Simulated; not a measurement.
# Single-point calculation of CrAuS₂

The run: single-point calculation of CrAuS₂ (4 atoms in the cell). Method and program: DFT LDA, scalar-relativistic, plane waves, PAW, spin-polarised.

The structure derives from a Materials Project entry.

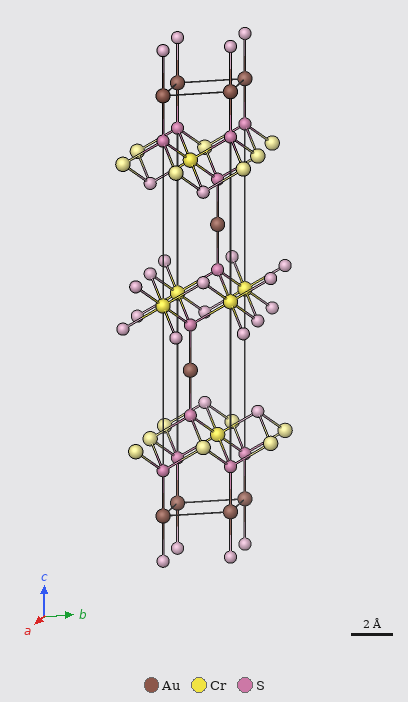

Figure 1. The input geometry (ball-and-stick view of the cell 3 times as large as that of the calculation, set on its symmetry axes, seen slightly off an axis; neighbours outside the cell are drawn fainter). Near neighbours in the crystal (not all of them lie inside the picture): Au has 2 S at 2.30 Å; Cr has 6 S at 2.40 Å; S has 1 Au at 2.30 Å and 3 Cr at 2.40 Å.

## Input file
```yaml
crystal:
  lattice:
    - [1.7706211382, 1.0222685908, 7.1080342139]
    - [-1.7706211382, 1.0222685908, 7.1080342139]
    - [0.0, -2.0445371815, 7.1080342139]
  atoms:
    - { symbol: Au, position: [0.0, 0.0, 0.0] }
    - { symbol: Cr, position: [0.5, 0.5, 0.5], spin: 3.0 }
    - { symbol: S, position: [0.89231846, 0.89231846, 0.89231846] }
    - { symbol: S, position: [0.10768154, 0.10768154, 0.10768154] }
basis:
  ecutwfc: 420
  ecutrho_ratio: 4
kpoints:
  mp_grid: { grid: [12, 12, 12] }
hamiltonian:
  xc: lda
scf:
  occupations: { method: gaussian, width: 0.05 }
output:
  forces: true
  stress: true
  eigenvalues: true
  populations: true
magnetization:
  spin_polarized: true
```

Run on 4 threads of AMD EPYC (Zen 5), 32 GiB of memory available, shared host.

Run as:
```bash
dft run input.yaml --threads 4 --pin off --max-ram 9216MiB --backend cpu --events-out ev --progress --plain --runs-dir out
```

## The program's output
```
basis.fft_grid_basis auto: the FFT boxes are laid along the combinations [[1, 0, -1], [0, 1, -1], [0, 0, 1]] of the cell's own vectors, 3.541, 3.541 and 7.396 Å long. The dense box has 24×24×50 points. Along the cell's own vectors, as sized, it would have 50×50×50, 4.34 times as many. Of the 12 symmetry operations that the crystal satisfies within crystal.symmetry.tolerance (time reversal apart; of a slab, those that keep its plane) the dense box along the cell's own vectors carries 12, and the one as laid loses 8 of those. basis.fft_grid_basis: typed keeps the cell's own vectors: state it where this run's energies or levels are differenced outside the engine with another run's, or held beside a run that keeps those vectors.
Engine: dft, x86_64-unknown-linux-gnu
Pseudopotentials: kind: paw
Pseudopotential: Au, paw, valence charge 19, recommended cutoff 420 eV (normal), Au.paw
Pseudopotential: Cr, paw, valence charge 14, recommended cutoff 420 eV (normal), Cr.paw
Pseudopotential: S, paw, valence charge 6, recommended cutoff 420 eV (normal), S.paw
Functional definition: SPW92
  exchange = slater_x
  correlation = pw_c
Crystal: 4 atoms, lattice volume = 77.195 Å³
Basis set: ecut = 420 eV, 1487 PW (Γ), FFT grids on a1−a3, a2−a3, a3
Bands: 29, of which v1, the nominal top of the filled ones, is band 23 counted from 1 (22 counted from 0)
Symmetry: 12 space group operations
Space group: R-3m (ITA 166), of the structure as read, at distance tolerance 4.3e-5 Å
Magnetic group: BNS 166.97 (UNI 1327), of the structure as read, at distance tolerance 4.3e-5 Å
k-points: 189 of 1728
Non-local potential: Au, projectors of the file, l = 0: 3, l = 1: 2, l = 2: 2, l = 3: 1
Non-local potential: Cr, projectors of the file, l = 0: 3, l = 1: 2, l = 2: 3, l = 3: 1
Non-local potential: S, projectors of the file, l = 0: 2, l = 1: 2, l = 2: 2
PAW form: soft (Blöchl's): semilocal exchange-correlation on the pseudo side does not see the compensation charge
PAW frozen core: Au, regenerated for the run's functional, and the local potential with it (the file was generated under x = pbe(κ = 0.804, μ = 0.2195149727645171), c = pbe(β = 0.06672455060314922))
PAW frozen core: Cr, regenerated for the run's functional, and the local potential with it (the file was generated under x = pbe(κ = 0.804, μ = 0.2195149727645171), c = pbe(β = 0.06672455060314922))
PAW frozen core: S, regenerated for the run's functional, and the local potential with it (the file was generated under x = pbe(κ = 0.804, μ = 0.2195149727645171), c = pbe(β = 0.06672455060314922))
PAW one-centre angular grid: Au, 590 points (default); XC on 64 Gauss nodes
PAW one-centre angular grid: Cr, 590 points (default); XC on 64 Gauss nodes
PAW one-centre angular grid: S, 110 points (default); XC on 64 Gauss nodes
Initial density: superposition of atomic densities (chi_scale 0.1, normalization cell, long waves kept (reshape's long-wave potential 0.30 eV rms))
Starting moments: Σ|m| = 3 μB on 1 of 4 sites
Initial wavefunctions: pseudopotential atomic-orbital guess
Functional: x = slater, c = lda
SCF iter   1: F=—  HF=-17935.736978 eV  |F-HF|=—  |Δ(HF+E_count)|=         —  Δρ=1.06e-1 (↑9.42e-2 ↓1.06e-1)  dr2=9.06e1  dr2_m=1.06e0  M=1.309 μB ∫|m|=1.747 μB  β_m=0.30  ethr=3.10e-3  ⟨swp⟩=5.8  Hψ=46246  notcnv=0
Mixer restart at iter 1: flushing history
preconditioner: auto → Kerker (q_TF=auto, 2.494 Å⁻¹)  [metal: Δε(μ)=0.002 eV  Ē_g=7.607 eV  σ=0.050 eV  W_gap=0.02  n_scr=22 (ndim 8)  ℏωp=22.8 eV  f_vac=0.000  D(μ)=5.10/eV (n_scr^D=42)]
spin=Collinear: Kerker preconditioning applied to the charge; magnetization (m = ρ↑ − ρ↓) channel mixes plain (no charge-response kernel on spin).
SCF iter   2: F=—  HF=-17930.062021 eV  |F-HF|=—  |Δ(HF+E_count)|=    5.67e0  Δρ=3.40e-2 (↑2.62e-2 ↓3.40e-2)  dr2=7.89e0  dr2_m=1.52e-1  M=2.778 μB ∫|m|=2.877 μB  β_m=0.32  ethr=3.10e-3  ⟨swp⟩=3.1  Hψ=26034  notcnv=0  defer=541
SCF iter   3: F=—  HF=-17929.307479 eV  |F-HF|=—  |Δ(HF+E_count)|=   7.55e-1  Δρ=2.58e-2 (↑1.95e-2 ↓2.58e-2)  dr2=3.32e0  dr2_m=2.08e-1  M=2.999 μB ∫|m|=3.124 μB  β_m=0.53  ethr=3.10e-3  ⟨swp⟩=2.3  Hψ=17274  notcnv=0  defer=550
SCF iter   4: F=—  HF=-17928.756277 eV  |F-HF|=—  |Δ(HF+E_count)|=   5.51e-1  Δρ=7.16e-3 (↑6.85e-3 ↓7.16e-3)  dr2=5.74e-1  dr2_m=1.25e-3  M=3.000 μB ∫|m|=3.183 μB  β_m=0.52  ethr=3.10e-3  ⟨swp⟩=2.7  Hψ=17225  notcnv=0  defer=550
SCF iter   5: F=—  HF=-17928.685586 eV  |F-HF|=—  |Δ(HF+E_count)|=   7.07e-2  Δρ=4.03e-3 (↑4.03e-3 ↓3.94e-3)  dr2=1.36e-1  dr2_m=4.04e-3  M=3.000 μB ∫|m|=3.217 μB  β_m=0.76  ethr=1.28e-3  ⟨swp⟩=2.2  Hψ=16547  notcnv=0  defer=528
SCF iter   6: F=—  HF=-17928.654712 eV  |F-HF|=—  |Δ(HF+E_count)|=   3.09e-2  Δρ=2.06e-3 (↑1.85e-3 ↓2.06e-3)  dr2=2.40e-2  dr2_m=1.09e-4  M=3.000 μB ∫|m|=3.221 μB  β_m=0.78  ethr=3.01e-4  ⟨swp⟩=2.6  Hψ=16544  notcnv=0  defer=528
SCF iter   7: F=—  HF=-17928.652140 eV  |F-HF|=—  |Δ(HF+E_count)|=   2.57e-3  Δρ=1.49e-3 (↑9.29e-4 ↓1.49e-3)  dr2=9.82e-3  dr2_m=1.60e-4  M=3.000 μB ∫|m|=3.220 μB  β_m=0.89  ethr=5.34e-5  ⟨swp⟩=1.0  Hψ=11162  notcnv=0  defer=528
SCF iter   8: F=—  HF=-17928.651269 eV  |F-HF|=—  |Δ(HF+E_count)|=   8.71e-4  Δρ=6.70e-4 (↑4.71e-4 ↓6.70e-4)  dr2=1.97e-3  dr2_m=1.13e-4  M=3.000 μB ∫|m|=3.216 μB  β_m=0.94  ethr=2.18e-5  ⟨swp⟩=1.4  Hψ=12120  notcnv=0  defer=526
SCF iter   9: F=—  HF=-17928.650946 eV  |F-HF|=—  |Δ(HF+E_count)|=   3.23e-4  Δρ=2.73e-4 (↑2.68e-4 ↓2.73e-4)  dr2=3.00e-4  dr2_m=2.97e-5  M=3.000 μB ∫|m|=3.215 μB  β_m=0.97  ethr=4.37e-6  ⟨swp⟩=1.1  Hψ=12566  notcnv=0  defer=526
SCF iter  10: F=—  HF=-17928.650876 eV  |F-HF|=—  |Δ(HF+E_count)|=   7.00e-5  Δρ=4.82e-5 (↑4.82e-5 ↓4.44e-5)  dr2=9.97e-6  dr2_m=5.51e-8  M=3.000 μB ∫|m|=3.215 μB  β_m=0.99  ethr=6.66e-7  ⟨swp⟩=2.1  Hψ=13920  notcnv=0  defer=526
SCF iter  11: F=—  HF=-17928.650878 eV  |F-HF|=—  |Δ(HF+E_count)|=   1.94e-6  Δρ=2.95e-5 (↑2.95e-5 ↓1.55e-5)  dr2=1.78e-6  dr2_m=4.30e-8  M=3.000 μB ∫|m|=3.215 μB  β_m=0.99  ethr=2.22e-8  ⟨swp⟩=2.1  Hψ=14918  notcnv=0  defer=526
SCF iter  12: F=—  HF=-17928.650878 eV  |F-HF|=—  |Δ(HF+E_count)|=   1.11e-7  Δρ=1.81e-5 (↑1.81e-5 ↓8.10e-6)  dr2=5.32e-7  dr2_m=2.01e-8  M=3.000 μB ∫|m|=3.214 μB  β_m=0.84  ethr=3.96e-9  ⟨swp⟩=2.0  Hψ=18816  notcnv=0  defer=526
SCF iter  13: F=—  HF=-17928.650878 eV  |F-HF|=—  |Δ(HF+E_count)|=   4.16e-8  Δρ=4.84e-6 (↑4.84e-6 ↓2.62e-6)  dr2=4.81e-8  dr2_m=1.13e-9  M=3.000 μB ∫|m|=3.214 μB  β_m=0.92  ethr=1.18e-9  ⟨swp⟩=1.7  Hψ=13057  notcnv=0  defer=526
SCF iter  14: F=-17928.650878 eV  HF=-17928.650878 eV  |F-HF|=1.39e-8  |Δ(HF+E_count)|=  3.06e-10  Δρ=2.40e-6 (↑2.40e-6 ↓1.35e-6)  dr2=1.45e-8  dr2_m=2.24e-10  M=3.000 μB ∫|m|=3.214 μB  ethr=1.07e-10  ⟨swp⟩=8.9  Hψ=45560  notcnv=0
SCF 1 converged in 14 iterations: F = -17928.650878 eV  dr2 = 1.45e-8
  greatest PAW one-centre occupation: 1.002 electrons in one spin orbital (limit 2), on the Au atom at site 0 (counted from 0), in its partial waves of l = 0
```

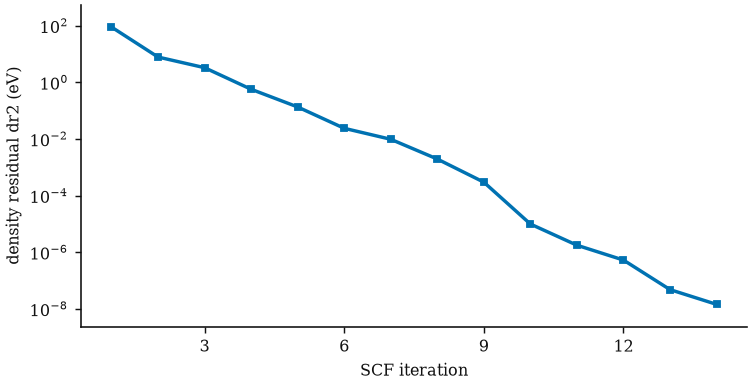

Figure 2. Convergence of the self-consistent field: density residual dr2 against the SCF iteration. The residual falls at every step.

```
SCF converged after 14 iterations
Magnetization: 3.0000 μB (24.0000 up, 21.0000 down)
Absolute magnetization: 3.2155 μB (∫|ρ↑−ρ↓|, with the PAW one-centre terms)
Spin contamination: 0.0591 ħ² per cell (⟨S²⟩ above its minimum at these occupations)
Per-site moments (μB) at R_I (Å): [(0.0019327244745185911, 0.9471875372752325), (2.6322185377059637, 0.9901895119920595), (-0.029577471119915495, 0.9471875372752325), (-0.029577471119915644, 0.9471875372752336)]
Free energy (F): -17928.650878 eV
Harris-Foulkes:  -17928.650878 eV  (|F-HF|=1.39e-8)
Internal energy: -17928.650878 eV  (E = F + TS)
E sigma→0 (E₀):  -17928.650878 eV
Fermi energy:    9.784719 eV
--- Per-component energies (eV) ---
  E_band       = -642.587762
  E_kinetic    = 1160.891051
  E_local      = -4703.644384  (includes V_loc(G=0)·N_el)
  E_nonlocal   = 225.184549
  E_hartree    = 1960.510036
  E_xc         = -555.694533
  E_vxc        = -625.554141  (∫ρ·V_xc dr)
  E_paw        = -11703.807245  (= ΣΔE_a)
  E_vpaw       = -620.491335  (= ΣTr[D̂ρ^β])
  E_aug_tail   = 0.001640  (compensation charges beyond the density's cutoff)
  E_ewald      = -4313.286229
  E_core_change = 1.194237  (= ΣΔE_core)
  E_smearing   = -0.000000  (= −TS)
  E_closure    = 0.000000  (closes the sum)
  Σ components = -17928.650878   (vs F -17928.650878, Δ=0.00e0)
--- Forces (eV/Å), atoms counted from 1 ---
  atom   1  Au     0.00000000    -0.00000000     0.00000000
  atom   2  Cr     0.00000000     0.00000000     0.00000000
  atom   3  S      0.00000000    -0.00000000    -0.28943735
  atom   4  S      0.00000000     0.00000000     0.28943735
  max |Σ_I F_I| component: 1.11e-16 eV/Å
--- Stress (GPa, compression-positive) ---
       -6.473947       0.000000      -0.000000
       -0.000000      -6.473947      -0.000000
        0.000000      -0.000000      -7.710096
  P = ⅓ Tr σ = -6.8860 GPa (-68.860 kbar)
--- Band table (eV; the first three rows and the last of 378) ---
  k-point 0 ↑: bands = ["-95.3502", "-62.4367", "-47.0280", "-46.4942", "-46.4942", "-34.1363", "-34.1080", "-34.1080", "-4.7978", "-3.0709", "2.0878", "5.1947", "5.3472", "5.3472", "6.5731", "6.5731", "6.6858", "6.6858", "7.4254", "8.1267", "8.3299", "8.3299", "8.7792", "8.7792", "12.1751", "12.1751", "12.4220", "14.4585", "16.8198"]
  k-point 1 ↑: bands = ["-95.3502", "-62.4366", "-47.0279", "-46.4949", "-46.4944", "-34.1360", "-34.1097", "-34.1084", "-4.7308", "-3.0543", "2.1491", "5.1863", "5.2764", "5.3602", "6.5481", "6.6005", "6.6174", "6.6936", "7.5785", "7.9217", "8.0610", "8.1989", "8.8484", "9.0227", "11.8310", "12.0641", "12.5157", "14.9213", "17.0034"]
  k-point 2 ↑: bands = ["-95.3502", "-62.4363", "-47.0278", "-46.4969", "-46.4950", "-34.1353", "-34.1144", "-34.1095", "-4.5385", "-3.0109", "2.3200", "4.8328", "5.3944", "5.4893", "6.4010", "6.4847", "6.6698", "6.7679", "7.2024", "7.7209", "7.7782", "8.3133", "8.9228", "9.2930", "11.2871", "11.8189", "12.6803", "15.5705", "16.8923"]
  k-point 188 ↓: bands = ["-95.3525", "-59.6438", "-47.0297", "-46.4965", "-46.4965", "-31.4520", "-31.3656", "-31.3656", "-4.4225", "-3.5566", "4.3321", "4.3764", "5.3092", "5.9620", "5.9620", "6.5335", "6.5335", "6.5860", "6.5860", "9.5518", "9.5518", "10.6087", "10.6087", "11.2517", "12.8848", "12.8848", "13.0286", "15.4872", "16.1846"]
--- Löwdin populations: 4 sites ---
  site symbol       q [e]    m [muB]
     0     Au     18.7049     0.0354
     1     Cr     13.3744     3.0113
     2      S      6.3345    -0.0459
     3      S      6.3345    -0.0459
  spilling = 0.005593 (of n_electrons = 45.000000)
```

## File populations.tsv
```
# site	symbol	l	j	q_up	q_dn
# orbitals = lowdin
# n_electrons = 45.000000
# spilling = 0.005593
0	Au	0_5S	-	0.996577	0.996555
0	Au	0_6S	-	0.548002	0.504578
0	Au	1_5P	-	2.998634	2.998606
0	Au	2_5D	-	4.826922	4.835019
1	Cr	0_3S	-	0.997040	0.997314
1	Cr	0_4S	-	0.288213	0.242393
1	Cr	1_3P	-	2.998040	2.998066
1	Cr	2_3D	-	3.909551	0.943805
2	S	0_3S	-	0.863685	0.860346
2	S	1_3P	-	2.280617	2.329841
3	S	0_3S	-	0.863685	0.860346
3	S	1_3P	-	2.280617	2.329841
```

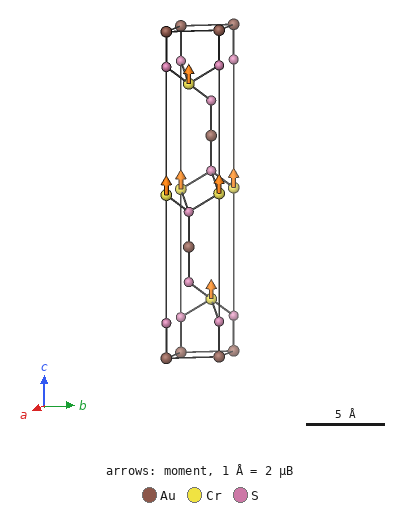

Figure 3. Magnetic moments of the sites as orange arrows (ball-and-stick view of the cell 3 times as large as that of the calculation, set on its symmetry axes, seen slightly off an axis); small moments hardly show. The run is collinear, so the axis drawn is arbitrary. Site moments: Cr2 (2.63 μB). They are counted near the atoms and needn't add up to the moment of the cell. Atoms are counted from 1 in the order of the input.

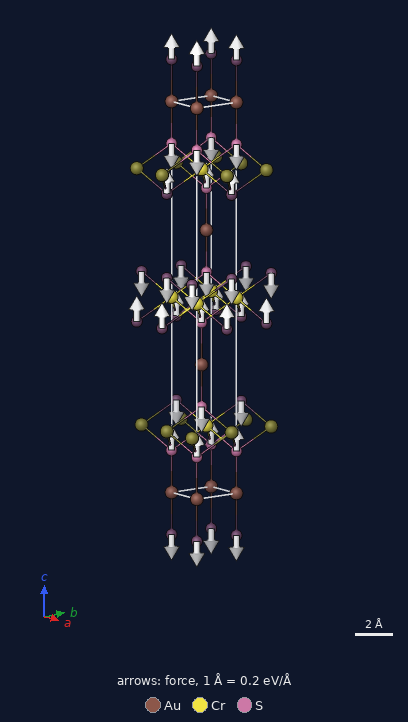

Figure 4. Forces on the atoms as white arrows (ball-and-stick view of the cell 3 times as large as that of the calculation, set on its symmetry axes, seen slightly off an axis; neighbours outside the cell are drawn fainter). The largest act on S3, S4 (0.29 eV/Å). Atoms are counted from 1 in the order of the input and aren't labelled in the picture. The geometry is not a stationary point of this energy.

## Results in brief

```csv
quantity,value
outcome,converged
space group (tolerance 0.01 Å),R-3m (166)
electrons treated,45
free energy,−17928.6509 eV
Fermi energy,9.785 eV
gap on the k-point mesh,0.30 eV
net moment of the cell,3.00 μB
integrated absolute moment,3.22 μB
pressure,−6.89 GPa
largest force (length of the vector),0.289 eV/Å
wall time,6.3 s (CPU time 23 s)
peak memory,0.88 GiB
```

Semilocal DFT without U tends to delocalise the d electrons of such compounds and to underestimate the gap. Spin–orbit coupling is left out, which matters for Au. The cell is under a tension of 6.9 GPa at this level, so it is not at its equilibrium volume.
